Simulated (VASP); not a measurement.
# GW-BSE spectrum of SnS2 (Berndtite-2T), part 4 of 5

Wanted: the lowest vertical excitons of SnS2 (Berndtite-2T) and its absorption. The cell is of the CdI2 type, one of the forms listed for this formula. The start is a cell from a database of measured crystal structures.

VASP 6.6.1, plane waves and PAW; the level of theory is named at each step.

So far, quasiparticle gap on the mesh (eV): step 5 (G0W0) 2.18.

The database entry behind the starting cell differs from later determinations by our own check (c about 0.5 % short), so it need not match the best structure at ambient conditions.

## 6. BSE, Tamm-Dancoff

This step: BSE on G0W0 on LDA; plane waves and PAW (Sn_d_GW, S_GW) (VASP 6.6.1).

The Bethe-Salpeter equation adds the screened attraction of electron and hole to the quasiparticle pairs; ANTIRES = 0 leaves out the coupling to antiresonant pairs.

INCAR reads:

```
SYSTEM = SnS2
PREC = Accurate
ENCUT = 300
ISMEAR = 0
SIGMA = 0.01
LREAL = .FALSE.
GGA = CA
NBANDS = 160
ALGO = BSE
NBANDSO = 5
NBANDSV = 4
OMEGAMAX = 25
NEDOS = 1000
CSHIFT = 0.1
PRECFOCK = Fast
LWAVE = .FALSE.
LCHARG = .FALSE.
ENCUTGW = 100
ANTIRES = 0
```

POSCAR reads:

```
SnS2
1.0
    3.6390000000      0.0000000000      0.0000000000
   -1.8195000000      3.1514664444      0.0000000000
    0.0000000000      0.0000000000      5.8680000000
Sn S
1 2
Direct
    0.0000000000      0.0000000000      0.0000000000
    0.6666666667      0.3333333333      0.7495504682
    0.3333333333      0.6666666667      0.2504495318
```

KPOINTS reads:

```
Automatic mesh
0
Gamma
6 6 4
0 0 0
```

PAW data sets: Sn_d_GW and S_GW (LDA family, release 64).

Started as:

```bash
mpirun -np 8 vasp_std
```

Output:

```text
[banner, memory and clock lines left out]
running    8 mpi-ranks, on    1 nodes
 distrk:  each k-point on    8 cores,    1 groups
 distr:  one band on    1 cores,    8 groups

 POSCAR found type information on POSCAR SnS
 POSCAR found :  2 types and       3 ions
|                                                                             |
|           W    W    AA    RRRRR   N    N  II  N    N   GGGG   !!!           |
|           W    W   A  A   R    R  NN   N  II  NN   N  G    G  !!!           |
|           W    W  A    A  R    R  N N  N  II  N N  N  G       !!!           |
|           W WW W  AAAAAA  RRRRR   N  N N  II  N  N N  G  GGG   !            |
|           WW  WW  A    A  R   R   N   NN  II  N   NN  G    G                |
|           W    W  A    A  R    R  N    N  II  N    N   GGGG   !!!           |
|                                                                             |
|     For optimal performance we recommend to set                             |
|       NCORE = 2 up to number-of-cores-per-socket                            |
|     NCORE specifies how many cores store one orbital (NPAR=cpu/NCORE).      |
|     This setting can greatly improve the performance of VASP for DFT.       |
|     The default, NCORE=1 might be grossly inefficient on modern             |
|     multi-core architectures or massively parallel machines. Do your        |
|     Unfortunately you need to use the default for GW and RPA                |
|     calculations (for HF NCORE is supported but not extensively tested      |
|     yet).                                                                   |
|                                                                             |

|                                                                             |
|           W    W    AA    RRRRR   N    N  II  N    N   GGGG   !!!           |
|           W    W   A  A   R    R  NN   N  II  NN   N  G    G  !!!           |
|           W    W  A    A  R    R  N N  N  II  N N  N  G       !!!           |
|           W WW W  AAAAAA  RRRRR   N  N N  II  N  N N  G  GGG   !            |
|           WW  WW  A    A  R   R   N   NN  II  N   NN  G    G                |
|           W    W  A    A  R    R  N    N  II  N    N   GGGG   !!!           |
|                                                                             |
|     The default for ENCUTGWSOFT is different in this version of VASP.       |
|     please manually set ENCUTGWSOFT =100 in the INCAR file.                 |
|                                                                             |

 LDA part: xc-table for (Slater(with rela. corr.)+CA(PZ))
 , standard interpolation
 found WAVECAR, reading the header
 POSCAR, INCAR and KPOINTS ok, starting setup
 FFT: planning ... GRIDC
 FFT: planning ... GRID_SOFT
 FFT: planning ... GRID
 reading WAVECAR
 the WAVECAR file was read successfully
 initial charge from wavefunction
 available memory per node:     33.68 GB, setting MAXMEM to     34491

 The Fermi energy was updated, please check that it is located mid-gap
 values below the HOMO (VB) or above the LUMO (CB) will cause erroneous energies
 E-fermi :   4.4849

 the WAVEDER file was read successfully
 responsefunction array rank=     168

 min. memory requirement per mpi rank    146.6 MB, per node   1172.9 MB

 Doing            0  frequencies on each core in blocks of            0
 Found all WFULLXXXX.tmp files
 reading now WFULL0001.tmp
 reading now WFULL0002.tmp
 reading now WFULL0003.tmp
 reading now WFULL0004.tmp
 reading now WFULL0005.tmp
 reading now WFULL0006.tmp
 reading now WFULL0007.tmp
 reading now WFULL0008.tmp
 reading now WFULL0009.tmp
 reading now WFULL0010.tmp
 reading now WFULL0011.tmp
 reading now WFULL0012.tmp
 reading now WFULL0013.tmp
 reading now WFULL0014.tmp
 reading now WFULL0015.tmp
 reading now WFULL0016.tmp
 reading now WFULL0017.tmp
 reading now WFULL0018.tmp
 reading now WFULL0019.tmp
 reading now WFULL0020.tmp
 reading now WFULL0021.tmp
 reading now WFULL0022.tmp
 reading now WFULL0023.tmp
 reading now WFULL0024.tmp
 parallelization over k-points
 Using distributed matrix
 Using distributed eigensolver
 allocating two-electron 4 orbital integral table    5    4    5    4
 BSE setting up matrix
 available memory per node:     33.59 GB, setting MAXMEM to     34398
 Calculate matrix elements of the BSE Hamiltonian:
 Workload is divided into blocks of two-electron 4 orbital integrals computed in
  parallel.
 Each block/integral has dimensions  of (   5,   4,   5,   4) orbitals
 Total number of blocks/integrals:                10440
 Number of spins:                                     1
 Number of kpoints:                                 144
 Spin channel:                                        1
  Number of blocks of unoccupied bands:               1
  Number of blocks of occupied bands:                 1
 Number of rows/columns of blocks:                  144

                                                        Time (sec)
               Integrals                 Ranks       Real         CPU
  [         1 -       1152/     10440]     8         0.83        0.00
  [      1153 -       2304/     10440]     8         1.66        0.00
  [      2305 -       3456/     10440]     8         2.50        0.00
  [      3457 -       4608/     10440]     8         3.34        0.00
  [      4609 -       5760/     10440]     8         4.18        0.00
  [      5761 -       6912/     10440]     8         5.02        0.00
  [      6913 -       8064/     10440]     8         5.86        0.00
  [      8065 -       9216/     10440]     8         6.70        0.00
  [      9217 -      10368/     10440]     8         7.58        0.00
  [     10369 -      10440/     10440]     8         7.69        0.00

 BSE redistributing all elements
 BSE diagonalizing matrix PDSYEVX_ZHEEVX_DESC
 BSE calculating oscillator strength
```

Wall time 11 s (8 MPI ranks of Intel Xeon 6975P-C (Granite Rapids), shared host); peak memory 2.4 GiB.

OUTCAR, selected parts (step 6):

```text
   NELECT =      26.0000    total number of electrons

 E-fermi :   4.4849

[... 8 parts as in an earlier step ...]

[... 2 further parts left out ...]
```

This step gave:

```
lowest excitation : 2.313 eV
```

The imaginary dielectric function has structure finer than the step of the table below, so its rows give means over 1 eV, whole bins alone (the curve runs from 0 to 25 eV). Peaks (eV: height): xx 3.1: 10.6, 4.3: 39.4, 5.1: 20.8, 6.1: 11.1; zz 2.8: 8.86, 6.3: 8.80, 10.4: 7.91, 12.2: 39.4.

From 5 filled and 4 empty bands alone, without any pair above OMEGAMAX = 25 eV, so strength is missing wherever others contribute; lines are broadened by CSHIFT, which also makes the tail under the first line. The imaginary dielectric function by photon energy; means over each step:

```csv
photon energy (eV),xx,zz
1,0.101,0.0703
2,0.803,0.906
3,5.06,5.45
4,16.4,2.97
5,14.6,1.63
6,7.81,4.36
7,6.48,4.59
8,3.49,3.68
9,1.99,2.99
10,0.972,3.69
11,0.397,4.55
12,0.0925,14.3
13,0.0368,1.14
14,0.0248,0.194
15,0.0183,0.0868
16,0.0140,0.0504
17,0.0111,0.0333
18,0.00901,0.0237
19,0.00741,0.0177
20,0.00618,0.0137
21,0.00523,0.0109
22,0.00446,0.00891
23,0.00385,0.00737
24,0.00333,0.00620
```

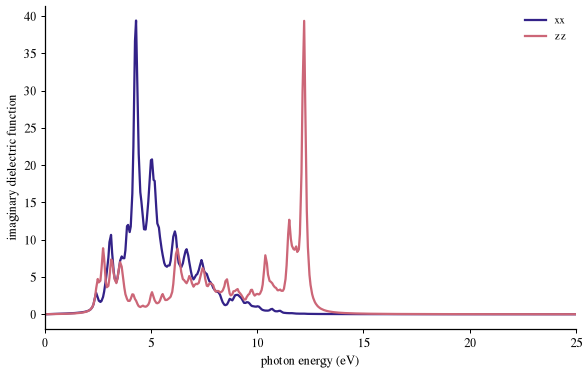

Imaginary dielectric function against photon energy.

Some of the lowest 40 states alone, with states under 2.5 meV apart joined, scaled to the strongest line shown. Lines of the exciton spectrum (strongest = 100):

```
position (eV)  lines merged  oscillator strength
        2.313             1                  0.0
        2.333             2                  0.0
        2.431             3                   56
        2.487             1                   44
        2.518             3                  0.0
        2.602             1                  0.0
        2.612             2                  0.0
        2.625             3                  1.2
        2.664             3                  0.0
        2.672             2                  0.0
        2.698             1                  0.0
        2.758             3                  100
        2.785             2                  0.0
        2.815             3                  0.0
        2.846             1                  0.0
        2.852             2                  0.0
        2.858             3                   24
```

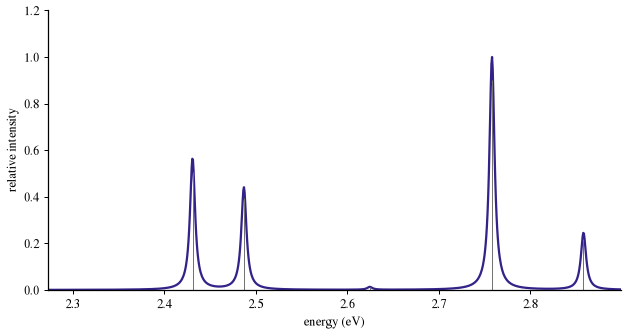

The exciton spectrum, broadened with Lorentzians of width 0.0068 eV; bars mark the lines.

The lowest excitation lies at 2.313 eV, -325 meV against the direct gap of these orbitals, a distance that this coarse mesh makes far too large. It is dark; the first state with over 2 % of the strongest strength among the lowest 40 lies at 2.431 eV. Peak heights aren't converged with the mesh, least of all at the onset.

## 7. Without the electron-hole attraction

This step: BSE on G0W0 on LDA, without the electron-hole attraction; plane waves and PAW (Sn_d_GW, S_GW) (VASP 6.6.1).

LADDER = .FALSE. removes the attraction and keeps the local fields, which shows what the attraction does.

INCAR: that of step 6 with these lines changed.

```diff
@@ -19 +19,2 @@
 ANTIRES = 0
+LADDER = .FALSE.
```

POSCAR is that of step 6.

KPOINTS is that of step 6.

Started as:

```bash
mpirun -np 8 vasp_std
```

Output:

```text
[banner, memory and clock lines left out]
 LDA part: xc-table for (Slater(with rela. corr.)+CA(PZ))
 , standard interpolation
 found WAVECAR, reading the header
 POSCAR, INCAR and KPOINTS ok, starting setup
 FFT: planning ... GRIDC
 FFT: planning ... GRID_SOFT
 FFT: planning ... GRID
 reading WAVECAR
 the WAVECAR file was read successfully
 initial charge from wavefunction
 available memory per node:     33.28 GB, setting MAXMEM to     34081

 Doing            0  frequencies on each core in blocks of            0
 parallelization over k-points
 Using distributed matrix
 Using distributed eigensolver
 allocating two-electron 4 orbital integral table    5    4    5    4
 BSE setting up matrix
 available memory per node:     33.20 GB, setting MAXMEM to     33996
 Calculate matrix elements of the BSE Hamiltonian:
 Workload is divided into blocks of two-electron 4 orbital integrals computed in
  parallel.
 Each block/integral has dimensions  of (   5,   4,   5,   4) orbitals
 Total number of blocks/integrals:                10440
 Number of spins:                                     1
 Number of kpoints:                                 144
 Spin channel:                                        1
  Number of blocks of unoccupied bands:               1
  Number of blocks of occupied bands:                 1
 Number of rows/columns of blocks:                  144

                                                        Time (sec)
               Integrals                 Ranks       Real         CPU
  [         1 -       1152/     10440]     8         0.44        0.00
  [      1153 -       2304/     10440]     8         0.89        0.00
  [      2305 -       3456/     10440]     8         1.33        0.00
  [      3457 -       4608/     10440]     8         1.78        0.00
  [      4609 -       5760/     10440]     8         2.25        0.00
  [      5761 -       6912/     10440]     8         2.71        0.00
  [      6913 -       8064/     10440]     8         3.16        0.00
  [      8065 -       9216/     10440]     8         3.62        0.00
  [      9217 -      10368/     10440]     8         4.08        0.00
  [     10369 -      10440/     10440]     8         4.14        0.00

[... 7 parts as in an earlier step ...]
```

Run time: 7.6 s. Hardware: 8 MPI ranks; peak memory 2 GiB.

Parts of OUTCAR (step 7):

```text
   NELECT =      26.0000    total number of electrons

 E-fermi :   4.4849

[... 8 parts as in an earlier step ...]

[... 2 further parts left out ...]
```

Numbers from this step:

```yaml
lowest_excitation: 2.639 eV
```

The imaginary dielectric function has structure finer than the step of the table below, so its rows give means over 1 eV, whole bins alone (the curve runs from 0 to 25 eV). Peaks (eV: height): xx 3.3: 6.91, 4.8: 16.1, 5.4: 16.9, 5.8: 15.6, 8.5: 12.9; zz 13.3: 68.7.

From 5 filled and 4 empty bands alone, without any pair above OMEGAMAX = 25 eV, so strength is missing wherever others contribute; lines are broadened by CSHIFT, which also makes the tail under the first line. Imaginary dielectric function against photon energy; means over each step:

| photon energy (eV) | xx | zz |
| --- | --- | --- |
| 1 | 0.0588 | 0.0470 |
| 2 | 0.265 | 0.275 |
| 3 | 2.98 | 4.17 |
| 4 | 4.61 | 3.58 |
| 5 | 13.7 | 1.31 |
| 6 | 10.9 | 2.03 |
| 7 | 7.90 | 4.78 |
| 8 | 9.41 | 3.50 |
| 9 | 4.71 | 2.70 |
| 10 | 2.49 | 1.78 |
| 11 | 0.972 | 2.54 |
| 12 | 0.241 | 2.14 |
| 13 | 0.0677 | 19.3 |
| 14 | 0.0381 | 2.16 |
| 15 | 0.0266 | 0.274 |
| 16 | 0.0198 | 0.112 |
| 17 | 0.0153 | 0.0616 |
| 18 | 0.0121 | 0.0394 |
| 19 | 0.00984 | 0.0274 |
| 20 | 0.00811 | 0.0202 |
| 21 | 0.00679 | 0.0155 |
| 22 | 0.00575 | 0.0123 |
| 23 | 0.00492 | 0.00991 |
| 24 | 0.00424 | 0.00819 |

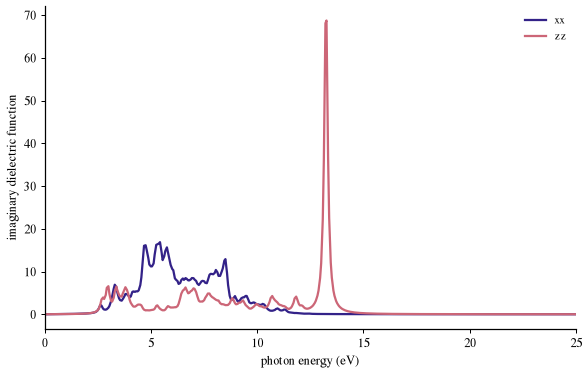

Imaginary dielectric function against photon energy.

The lowest excitation lies at 2.639 eV, +325 meV against the Tamm-Dancoff singlet. Peak heights aren't converged with the mesh, least of all at the onset.

## 8. Independent quasiparticles

This step: BSE on G0W0 on LDA, independent quasiparticles; plane waves and PAW (Sn_d_GW, S_GW) (VASP 6.6.1).

With LADDER and LHARTREE off the pairs don't interact at all, so the lowest line must equal the direct gap.

INCAR: that of step 7 with these lines changed.

```diff
@@ -20 +20,2 @@
 LADDER = .FALSE.
+LHARTREE = .FALSE.
```

POSCAR is that of step 7.

KPOINTS is that of step 7.

Started as:

```bash
mpirun -np 8 vasp_std
```

Output:

```text
[banner, memory and clock lines left out]
 LDA part: xc-table for (Slater(with rela. corr.)+CA(PZ))
 , standard interpolation
 found WAVECAR, reading the header
 POSCAR, INCAR and KPOINTS ok, starting setup
 FFT: planning ... GRIDC
 FFT: planning ... GRID_SOFT
 FFT: planning ... GRID
 reading WAVECAR
 the WAVECAR file was read successfully
 initial charge from wavefunction
 available memory per node:     33.20 GB, setting MAXMEM to     34000

 Doing            0  frequencies on each core in blocks of            0
 parallelization over k-points
 Using distributed matrix
 Using distributed eigensolver
 allocating two-electron 4 orbital integral table    5    4    5    4
 BSE setting up matrix
 available memory per node:     33.07 GB, setting MAXMEM to     33862
 Calculate matrix elements of the BSE Hamiltonian:
 Workload is divided into blocks of two-electron 4 orbital integrals computed in
  parallel.
 Each block/integral has dimensions  of (   5,   4,   5,   4) orbitals
 Total number of blocks/integrals:                10440
 Number of spins:                                     1
 Number of kpoints:                                 144
 Spin channel:                                        1
  Number of blocks of unoccupied bands:               1
  Number of blocks of occupied bands:                 1
 Number of rows/columns of blocks:                  144

                                                        Time (sec)
               Integrals                 Ranks       Real         CPU
  [         1 -       1152/     10440]     8         0.04        0.00
  [      1153 -       2304/     10440]     8         0.09        0.00
  [      2305 -       3456/     10440]     8         0.13        0.00
  [      3457 -       4608/     10440]     8         0.17        0.00
  [      4609 -       5760/     10440]     8         0.21        0.00
  [      5761 -       6912/     10440]     8         0.26        0.00
  [      6913 -       8064/     10440]     8         0.30        0.00
  [      8065 -       9216/     10440]     8         0.34        0.00
  [      9217 -      10368/     10440]     8         0.38        0.00
  [     10369 -      10440/     10440]     8         0.39        0.00

[... 7 parts as in an earlier step ...]
```

It took 3.8 s on 8 MPI ranks; peak memory 2 GiB.

Parts of OUTCAR (step 8):

```text
   NELECT =      26.0000    total number of electrons

 E-fermi :   4.4849

[... 8 parts as in an earlier step ...]

[... 2 further parts left out ...]
```

The imaginary dielectric function has structure finer than the step of the table below, so its rows give means over 1 eV, whole bins alone (the curve runs from 0 to 25 eV). Peaks (eV: height): xx 3.3: 7.56, 4.7: 22.9, 5.3: 18.3, 5.7: 16.6; zz 3.0: 6.92, 3.4: 7.55, 3.8: 8.22, 6.5: 20.9.

From 5 filled and 4 empty bands alone, without any pair above OMEGAMAX = 25 eV, so strength is missing wherever others contribute; lines are broadened by CSHIFT, which also makes the tail under the first line. The imaginary dielectric function by photon energy; means over each step:

| photon energy (eV) | xx | zz |
| --- | --- | --- |
| 1 | 0.0660 | 0.0662 |
| 2 | 0.287 | 0.360 |
| 3 | 3.22 | 4.77 |
| 4 | 5.58 | 5.15 |
| 5 | 16.8 | 4.52 |
| 6 | 12.4 | 9.31 |
| 7 | 8.84 | 14.1 |
| 8 | 6.56 | 8.08 |
| 9 | 2.36 | 2.10 |
| 10 | 1.38 | 1.69 |
| 11 | 0.519 | 0.266 |
| 12 | 0.138 | 0.118 |
| 13 | 0.0496 | 0.0441 |
| 14 | 0.0305 | 0.0291 |
| 15 | 0.0221 | 0.0210 |
| 16 | 0.0168 | 0.0159 |
| 17 | 0.0132 | 0.0124 |
| 18 | 0.0106 | 0.00997 |
| 19 | 0.00866 | 0.00814 |
| 20 | 0.00719 | 0.00673 |
| 21 | 0.00605 | 0.00566 |
| 22 | 0.00516 | 0.00481 |
| 23 | 0.00443 | 0.00412 |
| 24 | 0.00382 | 0.00356 |

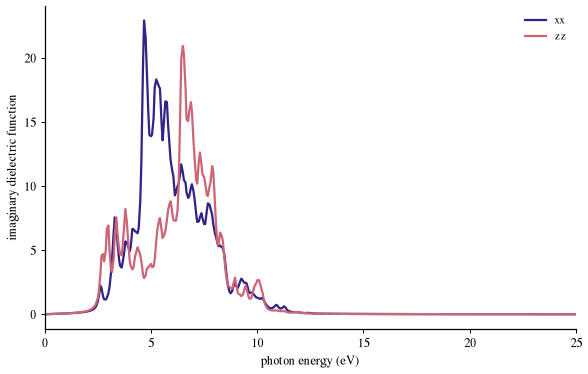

Imaginary dielectric function against photon energy.

The lowest excitation lies at 2.639 eV, +325 meV against the Tamm-Dancoff singlet. Peak heights aren't converged with the mesh, least of all at the onset.

(Continued in part 5 of 5.)

[Lines on the potential files, build, host, timing and source positions are cut from VASP's logs without a mark.]

[Logs are printed without paths, hosts, clocks, repeated set-up lines and the standing remarks that a program may print on its own settings, such as how far it seeks lower states.]

[Hosts, paths, dates, database ids (printed as entryN), source tags and the programs' standing remarks are cut or masked in the printed files.]

[Pressures printed for these runs are not shown converged in the cutoff: they can be off by several GPa and have the wrong sign.]

[In band tables of VASP the shares of atoms and orbitals are scaled to a sum of 1 inside the atoms' spheres.]
